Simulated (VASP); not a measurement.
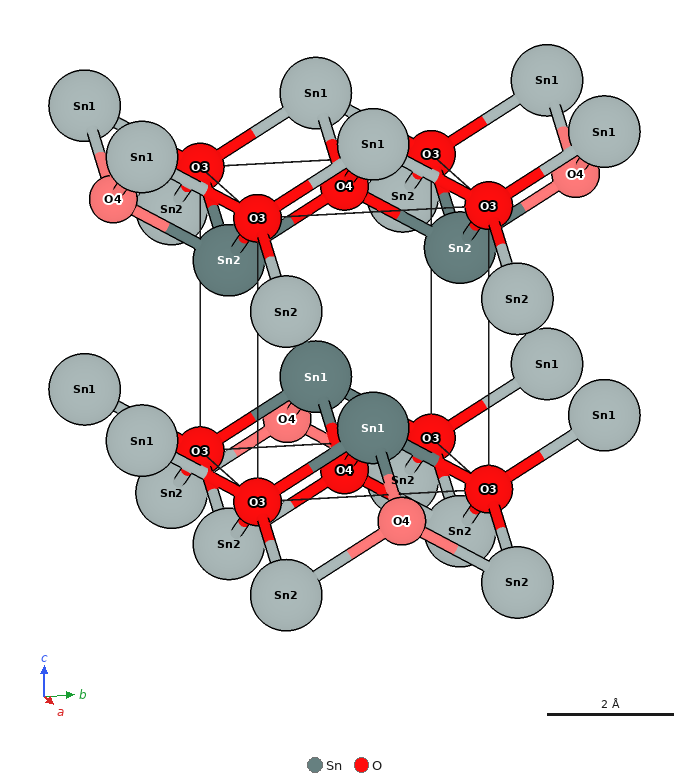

*The structure as given in the input (ball-and-stick view of the cell of the calculation, seen slightly off an axis; neighbours outside the cell are drawn fainter; atoms are numbered from 1 in the order of the input).*

Near neighbours in the crystal (not all of them lie inside the picture): Sn has 4 O at 2.20 Å; O has 4 Sn at 2.20 Å.

## SnO: geometry relaxation (part 1 of 2)

The run: geometry relaxation of SnO (4 atoms in the cell). Method and program: Kohn-Sham DFT of a periodic cell, PBE, VASP PAW PBE potentials, recommended, no spin polarisation (VASP 6.6.1).

The structure derives from an entry of the Crystallography Open Database.

**INCAR**
```
PREC     = Accurate       # precision mode
ENCUT    = 520            # plane-wave cutoff, eV
EDIFF    = 1E-6           # SCF threshold, eV
ISMEAR   = 0              # smearing method
SIGMA    = 0.02           # smearing width, eV
LREAL    = False          # projectors in reciprocal space
LASPH    = True           # aspherical terms in the spheres
NELM     = 60             # most SCF steps
ALGO     = Fast           # electronic algorithm
ISIF     = 2              # what is computed and relaxed
LWAVE    = False          # write WAVECAR
LCHARG   = False          # write CHGCAR
GGA      = PE             # functional
IBRION   = 2              # ionic algorithm
NSW      = 60             # ionic steps
EDIFFG   = -0.01          # ionic threshold
```

**KPOINTS**
```
regular mesh
0
Gamma
  8 8 6
```

**POSCAR**
```
SnO
1.0
    3.8020000000      0.0000000000      0.0000000000
    0.0000000000      3.8020000000      0.0000000000
    0.0000000000      0.0000000000      4.6425600000
Sn O
2 2
Direct
    0.0000000000      0.5000000000      0.2385000000
    0.5000000000      0.0000000000      0.7615000000
    0.0000000000      0.0000000000      0.0000000000
    0.5000000000      0.5000000000      0.0000000000
```

Hardware: 1 thread of Intel Xeon @ 2.50GHz (Skylake/Cascade Lake), 64 GiB of memory available, shared host.

Run as:
```bash
cat potpaw_PBE.64/Sn_d/POTCAR potpaw_PBE.64/O/POTCAR > POTCAR
mpirun -np 1 vasp_std > vasp.out
```

**OSZICAR**
```
N       E                     dE             d eps       ncg     rms          rms(c)
DAV:   1     0.401527794555E+03    0.40153E+03   -0.20856E+04  2920   0.259E+03
DAV:   2     0.287372429817E+02   -0.37279E+03   -0.36630E+03  3120   0.582E+02
DAV:   3    -0.239639585506E+02   -0.52701E+02   -0.52330E+02  3384   0.193E+02
DAV:   4    -0.261010036878E+02   -0.21370E+01   -0.21334E+01  3336   0.421E+01
DAV:   5    -0.261565293843E+02   -0.55526E-01   -0.55521E-01  3688   0.696E+00    0.117E+01
RMM:   6    -0.224425920035E+02    0.37139E+01   -0.15444E+01  3280   0.208E+01    0.419E+00
RMM:   7    -0.225635946561E+02   -0.12100E+00   -0.22010E+00  3542   0.917E+00    0.262E+00
RMM:   8    -0.225679873766E+02   -0.43927E-02   -0.39639E-01  3450   0.406E+00    0.876E-01
RMM:   9    -0.225593871841E+02    0.86002E-02   -0.16774E-01  3730   0.199E+00    0.416E-01
RMM:  10    -0.225601794593E+02   -0.79228E-03   -0.17949E-02  3475   0.924E-01    0.235E-01
RMM:  11    -0.225601044349E+02    0.75024E-04   -0.30489E-03  3367   0.459E-01    0.415E-02
RMM:  12    -0.225601183072E+02   -0.13872E-04   -0.76095E-04  3602   0.236E-01    0.396E-02
RMM:  13    -0.225601301735E+02   -0.11866E-04   -0.16195E-04  4118   0.931E-02    0.208E-02
RMM:  14    -0.225601256676E+02    0.45059E-05   -0.20627E-05  3368   0.317E-02    0.590E-03
RMM:  15    -0.225601252405E+02    0.42703E-06   -0.71153E-06  2526   0.175E-02
   1 F= -.22560125E+02 E0= -.22560121E+02  d E =-.225601E+02
       N       E                     dE             d eps       ncg     rms          rms(c)
DAV:   1    -0.225419177121E+02    0.18208E-01   -0.32009E+01  3568   0.377E+01    0.115E+00
RMM:   2    -0.225977401932E+02   -0.55822E-01   -0.65632E-01  3194   0.786E+00    0.553E-01
RMM:   3    -0.226281437055E+02   -0.30404E-01   -0.32807E-01  3949   0.501E+00    0.350E-01
RMM:   4    -0.226300579664E+02   -0.19143E-02   -0.20375E-02  3651   0.126E+00    0.321E-01
RMM:   5    -0.226307903540E+02   -0.73239E-03   -0.67482E-03  3845   0.668E-01    0.148E-01
RMM:   6    -0.226308888820E+02   -0.98528E-04   -0.68228E-04  3474   0.239E-01    0.132E-01
RMM:   7    -0.226308114553E+02    0.77427E-04   -0.28399E-04  3314   0.194E-01    0.389E-02
RMM:   8    -0.226308153911E+02   -0.39358E-05   -0.11455E-04  4002   0.856E-02    0.156E-02
RMM:   9    -0.226308221514E+02   -0.67603E-05   -0.19179E-05  3317   0.400E-02    0.453E-02
RMM:  10    -0.226308155467E+02    0.66047E-05   -0.39787E-05  3264   0.811E-02    0.173E-02
RMM:  11    -0.226308155281E+02    0.18650E-07   -0.52743E-06  2617   0.199E-02
   2 F= -.22630816E+02 E0= -.22630758E+02  d E =-.706903E-01
       N       E                     dE             d eps       ncg     rms          rms(c)
DAV:   1    -0.226308227837E+02   -0.72370E-05   -0.86940E-02  3608   0.180E+00    0.534E-02
RMM:   2    -0.226309425794E+02   -0.11980E-03   -0.13966E-03  3247   0.390E-01    0.244E-02
RMM:   3    -0.226310051938E+02   -0.62614E-04   -0.72256E-04  3783   0.227E-01    0.161E-02
RMM:   4    -0.226310104471E+02   -0.52533E-05   -0.47865E-05  3745   0.609E-02    0.160E-02
RMM:   5    -0.226310134992E+02   -0.30521E-05   -0.11743E-05  3091   0.287E-02    0.678E-03
RMM:   6    -0.226310123651E+02    0.11341E-05   -0.28590E-06  2387   0.172E-02    0.115E-02
RMM:   7    -0.226310120919E+02    0.27326E-06   -0.14635E-06  1717   0.100E-02
   3 F= -.22631012E+02 E0= -.22630958E+02  d E =-.708869E-01
```

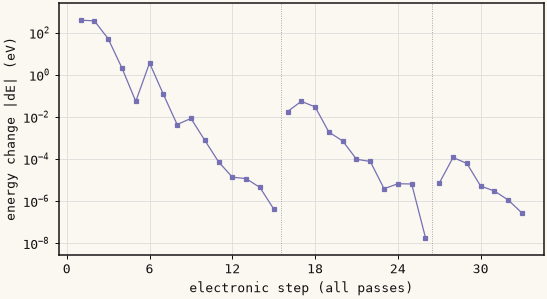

*Convergence of the self-consistent field: energy change |dE| against the electronic step. Each stretch between dotted lines is the SCF of one geometry step of a relaxation.*

The 3 ionic steps take 7 to 15 electronic steps each. The density is held fixed in the first few steps, and dE rises again when its update begins.

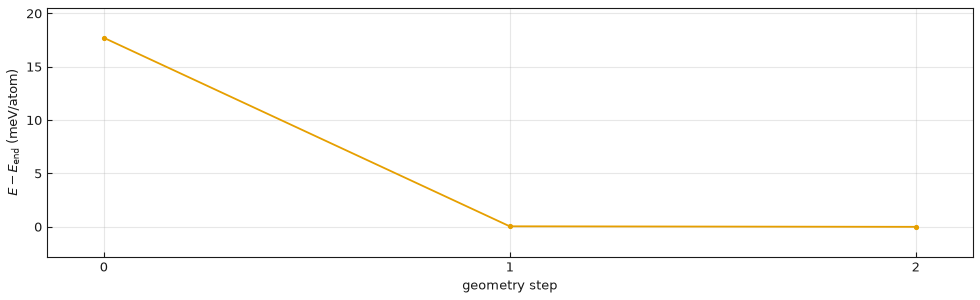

*Progress of the relaxation, step by step (steps are counted from 0).*

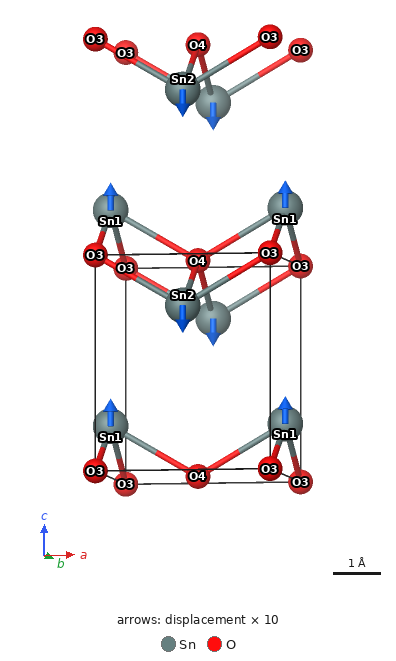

*The starting structure with the displacements as blue arrows, magnified 10 times (ball-and-stick view of the cell of the calculation, repeated 1 × 1 × 2, seen at an oblique angle).*

After 2 geometry steps the energy has fallen by 17.7 meV per atom. The largest force component goes from 1.2 to 0.0023 eV/Å. The largest moves, 0.060 Å, are those of Sn1 and Sn2. O stays in place. The cell stays as it was. Among the contacts that change: Sn1–O3 2.200 → 2.231 Å. Among the angles that change: O3–Sn1–O3 119.6° → 116.9°, Sn1–O3–Sn1 119.6° → 116.9°. The space group stays P4/nmm (No. 129). (Atoms are counted from 1 in the order of the input.)

**Parts of OUTCAR**
```
PREC = Accurate
   ENCUT = 520
   EDIFF = 1E-6
   ISMEAR = 0
   LREAL = False
   LASPH = True
   NELM = 60
   ISIF = 2
   GGA = PE
   IBRION = 2
   NSW = 60
   EDIFFG = -0.01

 ion  position               nearest neighbor table
   1  0.000  0.500  0.239-   3 2.20   4 2.20   3 2.20   4 2.20   2 3.48   2 3.48   2 3.48   2 3.48
                             2 3.62   2 3.62   2 3.62   2 3.62
   2  0.500  0.000  0.761-   3 2.20   4 2.20   4 2.20   3 2.20   1 3.48   1 3.48   1 3.48   1 3.48
                             1 3.62   1 3.62   1 3.62   1 3.62
   3  0.000  0.000  0.000-   1 2.20   2 2.20   1 2.20   2 2.20
   4  0.500  0.500  0.000-   1 2.20   2 2.20   2 2.20   1 2.20

  LATTYP: Found a simple tetragonal cell.
 ALAT       =     3.8020000000
 C/A-ratio  =     1.2210836402

  Lattice vectors:

 A1 = (   3.8020000000,   0.0000000000,   0.0000000000)
 A2 = (   0.0000000000,   3.8020000000,   0.0000000000)
 A3 = (   0.0000000000,   0.0000000000,   4.6425600000)

Analysis of symmetry for initial positions (statically):
=====================================================================
 Subroutine PRICEL returns:
 Original cell was already a primitive cell.

 Routine SETGRP: Setting up the symmetry group for a
 simple tetragonal supercell.

 Subroutine GETGRP returns: Found 16 space group operations
 (whereof  8 operations were pure point group operations)
 out of a pool of 16 trial point group operations.

The static configuration has the point symmetry D_2d.
 The point group associated with its full space group is D_4h.

Analysis of symmetry for dynamics (positions and initial velocities):
=====================================================================
 Subroutine PRICEL returns:
 Original cell was already a primitive cell.

 Routine SETGRP: Setting up the symmetry group for a
 simple tetragonal supercell.

 Subroutine GETGRP returns: Found 16 space group operations
 (whereof  8 operations were pure point group operations)
 out of a pool of 16 trial point group operations.

The dynamic configuration has the point symmetry D_2d.
 The point group associated with its full space group is D_4h.

 Subroutine INISYM returns: Found 16 space group operations
 (whereof  8 operations are pure point group operations),
 and found     1 'primitive' translations

----------------------------------------------------------------------------------------

                                     Primitive cell

  volume of cell :      67.1092

  direct lattice vectors                    reciprocal lattice vectors
     3.802000000  0.000000000  0.000000000     0.263019463  0.000000000  0.000000000
     0.000000000  3.802000000  0.000000000     0.000000000  0.263019463  0.000000000
     0.000000000  0.000000000  4.642560000     0.000000000  0.000000000  0.215398401

  length of vectors
     3.802000000  3.802000000  4.642560000     0.263019463  0.263019463  0.215398401

  position of ions in fractional coordinates (direct lattice)
     0.000000000  0.500000000  0.238500000
     0.500000000  0.000000000  0.761500000
     0.000000000  0.000000000  0.000000000
     0.500000000  0.500000000  0.000000000

  ion indices of the primitive-cell ions
   primitive index   ion index
                 1           1
                 2           2
                 3           3
                 4           4

----------------------------------------------------------------------------------------

 KPOINTS: regular mesh

Automatic generation of k-mesh.
 Grid dimensions read from file:
 generate k-points for:    8    8    6

 Generating k-lattice:

  Cartesian coordinates                     Fractional coordinates (reciprocal lattice)
     0.032877433  0.000000000  0.000000000     0.125000000  0.000000000  0.000000000
     0.000000000  0.032877433  0.000000000     0.000000000  0.125000000  0.000000000
     0.000000000  0.000000000  0.035899733     0.000000000  0.000000000  0.166666667

  Length of vectors
     0.032877433  0.032877433  0.035899733

  Shift w.r.t. Gamma in fractional coordinates (k-lattice)
     0.000000000  0.000000000  0.000000000

 Subroutine IBZKPT returns following result:
 ===========================================

 Found     60 irreducible k-points:

 Following reciprocal coordinates:
            Coordinates               Weight
  0.000000  0.000000  0.000000      1.000000
  0.125000  0.000000  0.000000      4.000000
  0.250000  0.000000  0.000000      4.000000
  0.375000  0.000000  0.000000      4.000000
  0.500000  0.000000  0.000000      2.000000
  0.125000  0.125000  0.000000      4.000000
  0.250000  0.125000  0.000000      8.000000
  0.375000  0.125000  0.000000      8.000000
  0.500000  0.125000  0.000000      4.000000
  0.250000  0.250000  0.000000      4.000000
  0.375000  0.250000  0.000000      8.000000
  0.500000  0.250000  0.000000      4.000000
  0.375000  0.375000  0.000000      4.000000
  0.500000  0.375000  0.000000      4.000000
  0.500000  0.500000  0.000000      1.000000
  0.000000  0.000000  0.166667      2.000000
  0.125000  0.000000  0.166667      8.000000
  0.250000  0.000000  0.166667      8.000000
  0.375000  0.000000  0.166667      8.000000
  0.500000  0.000000  0.166667      4.000000
  0.125000  0.125000  0.166667      8.000000
  0.250000  0.125000  0.166667     16.000000
  0.375000  0.125000  0.166667     16.000000
  0.500000  0.125000  0.166667      8.000000
 [... further k-points ...]
   k-points           NKPTS =     60   k-points in BZ     NKDIM =     60   number of bands    NBANDS=     24
   number of dos      NEDOS =    301   number of ions     NIONS =      4
   total plane-waves  NPLWV =  28224
   dimension x,y,z NGX =    28 NGY =   28 NGZ =   36
   dimension x,y,z NGXF=    56 NGYF=   56 NGZF=   72
   ions per type =               2   2
   NGX,Y,Z   is equivalent  to a cutoff of  12.24, 12.24, 12.89 a.u.
   NGXF,Y,Z  is equivalent  to a cutoff of  24.49, 24.49, 25.78 a.u.
 SYSTEM =  unknown system
   PREC   = accura    normal or accurate (medium, high low for compatibility)
   ISTART =      0    job   : 0-new  1-cont  2-samecut
   ICHARG =      2    charge: 1-file 2-atom 10-const
   ISPIN  =      1    spin polarized calculation?
   LNONCOLLINEAR =      F non collinear calculations
   LSORBIT =      F    spin-orbit coupling
   LASPH  =      T    aspherical Exc in radial PAW
   ENCUT  =  520.0 eV  38.22 Ry    6.18 a.u.   7.07  7.07  8.63*2*pi/ulx,y,z
   NELM   =     60;   NELMIN=  2; NELMDL= -5     # of ELM steps
   EDIFF  = 0.1E-05   stopping-criterion for ELM
   LREAL  =      F    real-space projection
   EDIFFG = -.1E-01   stopping-criterion for IOM
   NSW    =     60    number of steps for IOM
   IBRION =      2    ionic relax: 0-MD 1-quasi-New 2-CG
   NFREE  =      1    steps in history (QN), initial steepest desc. (CG)
   ISIF   =      2    stress and relaxation
   ISYM   =      2    0-nonsym 1-usesym 2-fastsym
   POTIM  = 0.5000    time-step for ionic-motion
   TEBEG  =    0.0;   TEEND  =   0.0 temperature during run
   PSTRESS=    0.0 pullay stress
   NELECT =      40.0000    total number of electrons
   NUPDOWN=      -1.0000    fix difference up-down
   EMIN   =  10.00;   EMAX   =-10.00  energy-range for DOS
   EFERMI =   0.00;   METHOD = LEGACY
   ISMEAR =     0;   SIGMA  =   0.02  broadening in eV -4-tet -1-fermi 0-gaus
   EFERMI_NEDOS =   21; number of points for ismear=-14 and -15
   IALGO  =     68    algorithm
   IMIX   =      4    mixing-type and parameters
     AMIX     =   0.40;   BMIX     =  1.00
     AMIX_MAG =   1.60;   BMIX_MAG =  1.00
  volume/ion in A,a.u.               =      16.78       113.22
  Fermi-wavevector in a.u.,A,eV,Ry     =   1.377741  2.603553 25.826174  1.898170
  Thomas-Fermi vector in A             =   2.502866
   LORBIT       =      0    0 simple, 1 ext, 2 COOP (PROOUT), +10 PAW based schemes
   GGA     = PE    functional components
   LHFCALC =     F    Hartree Fock is set to
   AEXX    =    0.0000 exact exchange contribution
   IVDW    =     0    specifies the selected vdW correction
   LEPSILON=     F    determine dielectric tensor
   LRPA    =     F    only Hartree local field effects (RPA)
 conjugate gradient relaxation of ions
 non-spin polarized calculation
 RMM-DIIS sequential band-by-band and
 Gauss-broadening in eV      SIGMA  =   0.02
  energy-cutoff  :      520.00
  volume of cell :       67.11
 maximum number of plane-waves:      1826
   NGX = 15   NGY = 15   NGZ = 17
```

Run time: the PBE relaxation behind this (4 atoms in its input) needed 2.6 min of wall time on one MPI rank of Intel Xeon Platinum 8259CL (Skylake/Cascade Lake). The machine was shared with other jobs, which can slow a run.
